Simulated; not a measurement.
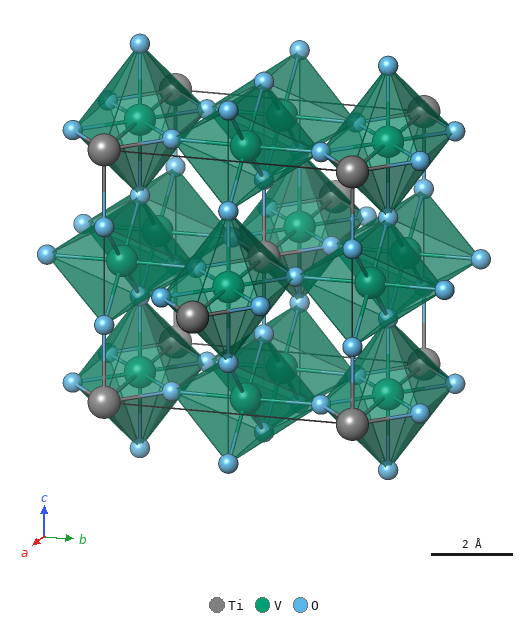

Figure 1. The structure as given in the input (polyhedral view of the cell 2 times as large as that of the calculation, set on its symmetry axes, seen slightly off an axis; polyhedra are completed across the faces of the cell).

Geometry relaxation of TiV3O8 (part 1 of 3)

System: TiV3O8 (12 atoms in the cell).
Method: DFT PBE, scalar-relativistic, plane waves, PAW, spin-polarised.

The structure was made by a generator, so it may or may not be a known phase. Figures and captions count atoms from 1; the log counts them from 0 in places.

**What the program printed**
```
Engine: dft, x86_64-unknown-linux-gnu
Pseudopotentials: kind: paw
Pseudopotential: Ti, paw, valence charge 12, recommended cutoff 420 eV (normal), Ti.paw
Pseudopotential: V, paw, valence charge 13, recommended cutoff 420 eV (normal), V.paw
Pseudopotential: O, paw, valence charge 6, recommended cutoff 420 eV (normal), O.paw
Functional definition: PBE
  parameter kappa = 0.804
  parameter beta = 0.06672455060314922
  exchange = pbe_x(kappa = kappa, mu = beta*pi^2/3)
  correlation = pbe_c(beta = beta)
Crystal: 12 atoms, lattice volume = 121.560 Å³
Basis set: ecut = 420 eV, 2373 PW (Γ), exchange–correlation on 80×80×80 points (8 copies of the dense FFT grid, shifted against one another)
Bands: 63, of which v1, the nominal top of the filled ones, is band 50 counted from 1 (49 counted from 0)
Symmetry: 8 space group operations
Space group: Immm (ITA 71), of the structure as read, at distance tolerance 5.0e-5 Å
Magnetic group: BNS 71.533 (UNI 631), of the structure as read, at distance tolerance 5.0e-5 Å
k-points: 171 of 1000
Non-local potential: Ti, projectors of the file, l = 0: 3, l = 1: 2, l = 2: 3, l = 3: 1
Non-local potential: V, projectors of the file, l = 0: 3, l = 1: 2, l = 2: 3, l = 3: 1
Non-local potential: O, projectors of the file, l = 0: 2, l = 1: 2, l = 2: 1
PAW form: soft (Blöchl's): semilocal exchange-correlation on the pseudo side does not see the compensation charge
PAW one-centre angular grid: Ti, 590 points (default); XC on 64 Gauss nodes
PAW one-centre angular grid: V, 590 points (default); XC on 64 Gauss nodes
PAW one-centre angular grid: O, 110 points (default); XC on 64 Gauss nodes
Initial density: superposition of atomic densities (chi_scale 0.1, normalization cell, long waves kept (reshape's long-wave potential 0.00 eV rms))
Starting moments: Σ|m| = 2.76 μB on 4 of 12 sites
Initial wavefunctions: pseudopotential atomic-orbital guess
Functional: x = pbe(κ = 0.804, μ = 0.2195149727645171), c = pbe(β = 0.06672455060314922)
SCF iter   1: F=—  HF=-15788.018943 eV  |F-HF|=—  |Δ(HF+E_count)|=         —  Δρ=3.04e-2 (↑2.73e-2 ↓3.04e-2)  dr2=3.33e0  dr2_m=1.09e-1  M=2.769 μB ∫|m|=3.023 μB  β_m=0.30  ethr=3.10e-3  ⟨swp⟩=4.9  Hψ=70218  notcnv=0
Mixer restart at iter 1: flushing history
preconditioner: auto → Kerker (q_TF=auto, 2.637 Å⁻¹)  [metal: Δε(μ)=0.002 eV  Ē_g=9.678 eV  σ=0.200 eV  W_gap=0.01  n_scr=42 (ndim 8)  ℏωp=27.6 eV  f_vac=0.000  D(μ)=7.45/eV (n_scr^D=70)]
spin=Collinear: Kerker preconditioning applied to the charge; magnetization (m = ρ↑ − ρ↓) channel mixes plain (no charge-response kernel on spin).
SCF iter   2: F=—  HF=-15786.705303 eV  |F-HF|=—  |Δ(HF+E_count)|=    1.31e0  Δρ=2.15e-2 (↑2.15e-2 ↓2.07e-2)  dr2=1.69e0  dr2_m=7.60e-2  M=2.831 μB ∫|m|=3.128 μB  β_m=0.54  ethr=3.10e-3  ⟨swp⟩=2.0  Hψ=27829  notcnv=0  defer=768
SCF iter   3: F=—  HF=-15786.652439 eV  |F-HF|=—  |Δ(HF+E_count)|=   5.29e-2  Δρ=1.01e-2 (↑1.01e-2 ↓8.85e-3)  dr2=4.72e-1  dr2_m=1.80e-2  M=2.950 μB ∫|m|=3.374 μB  β_m=0.71  ethr=1.70e-3  ⟨swp⟩=2.0  Hψ=33423  notcnv=0  defer=768
SCF iter   4: F=—  HF=-15786.581400 eV  |F-HF|=—  |Δ(HF+E_count)|=   7.10e-2  Δρ=3.68e-3 (↑3.04e-3 ↓3.68e-3)  dr2=5.51e-2  dr2_m=1.14e-3  M=2.995 μB ∫|m|=3.606 μB  β_m=0.86  ethr=4.76e-4  ⟨swp⟩=2.5  Hψ=39663  notcnv=0  defer=847
SCF iter   5: F=—  HF=-15786.622631 eV  |F-HF|=—  |Δ(HF+E_count)|=         —  Δρ=2.10e-3 (↑2.10e-3 ↓1.82e-3)  dr2=1.63e-2  dr2_m=2.63e-4  M=2.997 μB ∫|m|=3.669 μB  β_m=0.86  ethr=5.56e-5  ⟨swp⟩=2.0  Hψ=33375  notcnv=0  defer=820
Mixer restart at iter 5: flushing history
SCF iter   6: F=—  HF=-15786.629063 eV  |F-HF|=—  |Δ(HF+E_count)|=   6.43e-3  Δρ=1.60e-3 (↑1.60e-3 ↓1.23e-3)  dr2=7.97e-3  dr2_m=9.54e-5  M=2.997 μB ∫|m|=3.680 μB  β_m=0.74  ethr=1.65e-5  ⟨swp⟩=2.0  Hψ=37911  notcnv=0  defer=978
SCF iter   7: F=—  HF=-15786.628637 eV  |F-HF|=—  |Δ(HF+E_count)|=   4.26e-4  Δρ=5.36e-4 (↑5.36e-4 ↓5.22e-4)  dr2=1.49e-3  dr2_m=1.49e-5  M=2.997 μB ∫|m|=3.679 μB  β_m=0.86  ethr=8.05e-6  ⟨swp⟩=2.0  Hψ=31567  notcnv=0  defer=838
SCF iter   8: F=—  HF=-15786.629472 eV  |F-HF|=—  |Δ(HF+E_count)|=   8.35e-4  Δρ=3.07e-4 (↑3.07e-4 ↓2.70e-4)  dr2=4.24e-4  dr2_m=1.47e-6  M=2.997 μB ∫|m|=3.682 μB  β_m=0.80  ethr=1.50e-6  ⟨swp⟩=2.0  Hψ=31005  notcnv=0  defer=820
SCF iter   9: F=—  HF=-15786.629596 eV  |F-HF|=—  |Δ(HF+E_count)|=   1.25e-4  Δρ=1.36e-4 (↑1.36e-4 ↓1.25e-4)  dr2=1.16e-4  dr2_m=5.24e-7  M=2.997 μB ∫|m|=3.683 μB  β_m=0.82  ethr=4.29e-7  ⟨swp⟩=2.0  Hψ=32986  notcnv=0  defer=821
SCF iter  10: F=—  HF=-15786.629603 eV  |F-HF|=—  |Δ(HF+E_count)|=   6.69e-6  Δρ=9.04e-5 (↑9.04e-5 ↓5.24e-5)  dr2=2.18e-5  dr2_m=1.08e-6  M=2.997 μB ∫|m|=3.682 μB  β_m=0.82  ethr=1.17e-7  ⟨swp⟩=2.0  Hψ=30881  notcnv=0  defer=820
SCF iter  11: F=—  HF=-15786.629938 eV  |F-HF|=—  |Δ(HF+E_count)|=   3.36e-4  Δρ=5.60e-5 (↑5.60e-5 ↓2.85e-5)  dr2=8.23e-6  dr2_m=2.66e-7  M=2.997 μB ∫|m|=3.682 μB  β_m=0.87  ethr=2.20e-8  ⟨swp⟩=2.0  Hψ=31767  notcnv=0  defer=820
SCF iter  12: F=—  HF=-15786.629940 eV  |F-HF|=—  |Δ(HF+E_count)|=   1.58e-6  Δρ=1.11e-5 (↑1.11e-5 ↓6.62e-6)  dr2=2.18e-7  dr2_m=3.06e-8  M=2.997 μB ∫|m|=3.682 μB  β_m=0.94  ethr=8.31e-9  ⟨swp⟩=2.0  Hψ=33155  notcnv=0  defer=823
SCF iter  13: F=—  HF=-15786.629940 eV  |F-HF|=—  |Δ(HF+E_count)|=   5.55e-8  Δρ=7.33e-6 (↑7.33e-6 ↓5.01e-6)  dr2=1.58e-7  dr2_m=4.11e-9  M=2.997 μB ∫|m|=3.682 μB  β_m=0.81  ethr=2.20e-10  ⟨swp⟩=2.0  Hψ=37539  notcnv=0  defer=823
SCF iter  14: F=—  HF=-15786.629940 eV  |F-HF|=—  |Δ(HF+E_count)|=   1.62e-8  Δρ=2.39e-6 (↑2.39e-6 ↓2.15e-6)  dr2=1.52e-8  dr2_m=1.70e-9  M=2.997 μB ∫|m|=3.682 μB  β_m=0.78  ethr=1.60e-10  ⟨swp⟩=2.0  Hψ=32027  notcnv=0  defer=823
SCF iter  15: F=-15786.629940 eV  HF=-15786.629940 eV  |F-HF|=2.03e-8  |Δ(HF+E_count)|=  6.53e-10  Δρ=3.00e-6 (↑3.00e-6 ↓7.60e-7)  dr2=2.26e-8  dr2_m=1.97e-9  M=2.997 μB ∫|m|=3.682 μB  ethr=1.54e-11  ⟨swp⟩=10.5  Hψ=116463  notcnv=0
SCF 1 converged in 15 iterations: F = -15786.629940 eV  dr2 = 2.26e-8
  greatest PAW one-centre occupation: 1.000 electrons in one spin orbital (limit 2), on the V atom at site 1 (counted from 0), in its partial waves of l = 0
relax step   1: F+E_penalty+E_count = -15786.62994009 eV  Δ(F+E_penalty+E_count) = +0.000e0 eV  max|allowed force component| = 1.810e-2 eV/Å  Δτ_max = 0.0000 Å  P = +0.074 GPa  Ω = 121.560 Å³  (15 SCF iters, dr2 threshold 1.00e-7 eV, accepted)
Crystal: 12 atoms, lattice volume = 121.586 Å³
Basis set: ecut = 420 eV, 2377 PW (Γ), exchange–correlation on 80×80×80 points (8 copies of the dense FFT grid, shifted against one another)
Initial density: handed on by an earlier stage of this run
Starting moments: Σ|m| = 2.76 μB on 4 of 12 sites; this step starts from the density that it was given
Initial wavefunctions: those handed on with the density
iter 1 solved again at ethr=9.13e-9 eV; its pass at ethr=3.10e-3 eV (dr2=9.03e-6 eV) is discarded
SCF iter   1: F=—  HF=-15786.629856 eV  |F-HF|=—  |Δ(HF+E_count)|=         —  Δρ=8.08e-5 (↑8.08e-5 ↓3.95e-5)  dr2=8.33e-6  dr2_m=1.58e-6  M=2.997 μB ∫|m|=3.683 μB  β_m=0.65  ethr=9.13e-9  ⟨swp⟩=2.9  Hψ=97357  notcnv=0
preconditioner: auto → Kerker (q_TF=auto, 2.394 Å⁻¹)  [metal: Δε(μ)=0.001 eV  Ē_g=9.319 eV  σ=0.200 eV  W_gap=0.00  n_scr=18 (ndim 8)  ℏωp=27.6 eV  f_vac=0.028  D(μ)=5.87/eV (n_scr^D=54)]
spin=Collinear: Kerker preconditioning applied to the charge; magnetization (m = ρ↑ − ρ↓) channel mixes plain (no charge-response kernel on spin).
SCF iter   2: F=—  HF=-15786.629855 eV  |F-HF|=—  |Δ(HF+E_count)|=   1.76e-6  Δρ=3.67e-5 (↑3.67e-5 ↓2.58e-5)  dr2=2.04e-6  dr2_m=3.30e-7  M=2.997 μB ∫|m|=3.683 μB  β_m=0.50  ethr=8.42e-9  ⟨swp⟩=2.0  Hψ=34127  notcnv=0
SCF iter   3: F=—  HF=-15786.629857 eV  |F-HF|=—  |Δ(HF+E_count)|=   2.36e-6  Δρ=2.19e-5 (↑2.19e-5 ↓1.42e-5)  dr2=6.81e-7  dr2_m=1.52e-7  M=2.997 μB ∫|m|=3.683 μB  β_m=0.71  ethr=2.06e-9  ⟨swp⟩=2.0  Hψ=31558  notcnv=0
SCF iter   4: F=—  HF=-15786.629859 eV  |F-HF|=—  |Δ(HF+E_count)|=   1.77e-6  Δρ=1.22e-5 (↑1.22e-5 ↓8.15e-6)  dr2=3.68e-7  dr2_m=2.89e-8  M=2.997 μB ∫|m|=3.683 μB  β_m=0.86  ethr=6.88e-10  ⟨swp⟩=2.0  Hψ=37895  notcnv=0
SCF iter   5: F=—  HF=-15786.629859 eV  |F-HF|=—  |Δ(HF+E_count)|=   4.29e-7  Δρ=6.05e-6 (↑6.05e-6 ↓4.27e-6)  dr2=1.61e-7  dr2_m=7.16e-9  M=2.997 μB ∫|m|=3.683 μB  β_m=0.93  ethr=3.72e-10  ⟨swp⟩=2.0  Hψ=36902  notcnv=0
SCF iter   6: F=—  HF=-15786.629859 eV  |F-HF|=—  |Δ(HF+E_count)|=  1.27e-10  Δρ=2.69e-6 (↑2.69e-6 ↓1.95e-6)  dr2=3.14e-8  dr2_m=8.85e-10  M=2.997 μB ∫|m|=3.683 μB  β_m=0.96  ethr=1.63e-10  ⟨swp⟩=2.0  Hψ=38309  notcnv=0
SCF iter   7: F=—  HF=-15786.629859 eV  |F-HF|=—  |Δ(HF+E_count)|=   1.06e-8  Δρ=1.77e-6 (↑1.77e-6 ↓1.40e-6)  dr2=9.95e-9  dr2_m=2.54e-10  M=2.997 μB ∫|m|=3.683 μB  β_m=0.84  ethr=3.17e-11  ⟨swp⟩=2.0  Hψ=36839  notcnv=0
SCF iter   8: F=—  HF=-15786.629859 eV  |F-HF|=—  |Δ(HF+E_count)|=   1.02e-9  Δρ=7.95e-7 (↑7.95e-7 ↓6.08e-7)  dr2=2.48e-9  dr2_m=4.85e-11  M=2.997 μB ∫|m|=3.683 μB  β_m=0.85  ethr=1.01e-11  ⟨swp⟩=2.0  Hψ=32535  notcnv=0
SCF iter   9: F=—  HF=-15786.629859 eV  |F-HF|=—  |Δ(HF+E_count)|=   1.29e-9  Δρ=5.83e-7 (↑5.83e-7 ↓2.24e-7)  dr2=7.44e-10  dr2_m=8.14e-11  M=2.997 μB ∫|m|=3.683 μB  β_m=0.92  ethr=2.50e-12  ⟨swp⟩=2.0  Hψ=34122  notcnv=0
SCF iter  10: F=-15786.629859 eV  HF=-15786.629859 eV  |F-HF|=6.70e-9  |Δ(HF+E_count)|=   1.46e-9  Δρ=1.64e-6 (↑1.64e-6 ↓4.72e-7)  dr2=7.35e-9  dr2_m=5.59e-10  M=2.997 μB ∫|m|=3.683 μB  ethr=1.00e-12  ⟨swp⟩=4.1  Hψ=103929  notcnv=0
SCF 2 converged in 10 iterations: F = -15786.629859 eV  dr2 = 7.35e-9
[... from here on the iterations of each SCF are left out, up to the last one ...]
relax step   2: F+E_penalty+E_count = -15786.62985930 eV  Δ(F+E_penalty+E_count) = +8.079e-5 eV  max|allowed force component| = 1.303e-2 eV/Å  Δτ_max = 0.0006 Å  P = +0.028 GPa  Ω = 121.586 Å³  energy of the carried Pulay correction = -1.311e-4 eV  (10 SCF iters, dr2 threshold 4.85e-8 eV, accepted)
Crystal: 12 atoms, lattice volume = 121.612 Å³
preconditioner: auto → Kerker (q_TF=auto, 2.394 Å⁻¹)  [metal: Δε(μ)=0.000 eV  Ē_g=9.318 eV  σ=0.200 eV  W_gap=0.00  n_scr=18 (ndim 8)  ℏωp=27.6 eV  f_vac=0.028  D(μ)=5.88/eV (n_scr^D=54)]
spin=Collinear: Kerker preconditioning applied to the charge; magnetization (m = ρ↑ − ρ↓) channel mixes plain (no charge-response kernel on spin).
the search or the solves at the SCF's close seem to have found levels that the self-consistency loop had missed (the run counts 1). By its estimate they hold under 1e-12 electrons; where the run keeps them, the occupations were computed again with them
SCF 3 converged in 10 iterations: F = -15786.629743 eV  dr2 = 7.84e-9
relax step   3: F+E_penalty+E_count = -15786.62974342 eV  Δ(F+E_penalty+E_count) = +1.159e-4 eV  max|allowed force component| = 5.175e-3 eV/Å  Δτ_max = 0.0006 Å  P = -0.014 GPa  Ω = 121.612 Å³  energy of the carried Pulay correction = -2.658e-4 eV  (10 SCF iters, dr2 threshold 1.06e-8 eV, accepted)
Crystal: 12 atoms, lattice volume = 121.610 Å³
preconditioner: auto → Kerker (q_TF=auto, 2.394 Å⁻¹)  [metal: Δε(μ)=0.000 eV  Ē_g=9.319 eV  σ=0.200 eV  W_gap=0.00  n_scr=18 (ndim 8)  ℏωp=27.6 eV  f_vac=0.028  D(μ)=5.88/eV (n_scr^D=54)]
spin=Collinear: Kerker preconditioning applied to the charge; magnetization (m = ρ↑ − ρ↓) channel mixes plain (no charge-response kernel on spin).
SCF 4 converged in 11 iterations: F = -15786.629754 eV  dr2 = 1.29e-9
relax step   4: F+E_penalty+E_count = -15786.62975435 eV  Δ(F+E_penalty+E_count) = -1.093e-5 eV  max|allowed force component| = 7.929e-3 eV/Å  Δτ_max = 0.0006 Å  P = +0.004 GPa  Ω = 121.610 Å³  energy of the carried Pulay correction = -2.519e-4 eV  (11 SCF iters, dr2 threshold 2.69e-9 eV, rejected (line search))
spin=Collinear: Kerker preconditioning applied to the charge; magnetization (m = ρ↑ − ρ↓) channel mixes plain (no charge-response kernel on spin).
SCF 5 converged in 15 iterations: F = -15786.629759 eV  dr2 = 1.74e-12
relax step   5: F+E_penalty+E_count = -15786.62975929 eV  Δ(F+E_penalty+E_count) = -1.587e-5 eV  max|allowed force component| = 1.113e-3 eV/Å  Δτ_max = 0.0003 Å  P = -0.002 GPa  Ω = 121.610 Å³  energy of the carried Pulay correction = -2.534e-4 eV  (15 SCF iters, accepted)
spin=Collinear: Kerker preconditioning applied to the charge; magnetization (m = ρ↑ − ρ↓) channel mixes plain (no charge-response kernel on spin).
SCF 6 converged in 10 iterations: F = -15786.629761 eV  dr2 = 3.03e-11
relax step   6: F+E_penalty+E_count = -15786.62976085 eV  Δ(F+E_penalty+E_count) = -1.560e-6 eV  max|allowed force component| = 1.817e-4 eV/Å  Δτ_max = 0.0001 Å  P = +0.000 GPa  Ω = 121.610 Å³  energy of the carried Pulay correction = -2.521e-4 eV  (10 SCF iters, dr2 threshold 7.74e-11 eV, accepted)
Initial wavefunctions: pseudopotential atomic-orbital guess (no wavefunctions were taken with the density)
iter 1 solved again at ethr=5.26e-8 eV; its pass at ethr=3.10e-3 eV (dr2=5.21e-5 eV) is discarded
```

Timing: the PBE cell relaxation behind this (12 atoms in its input) took 9.9 min on 4 threads of Intel Xeon at 2.7 GHz, with a peak memory of 2 GiB. Command: `dft run input.yaml --threads 4 --pin off --max-ram 8192MiB --backend cpu --events-out ev --progress --plain --runs-dir out`. The host was shared, and the program was a development build.
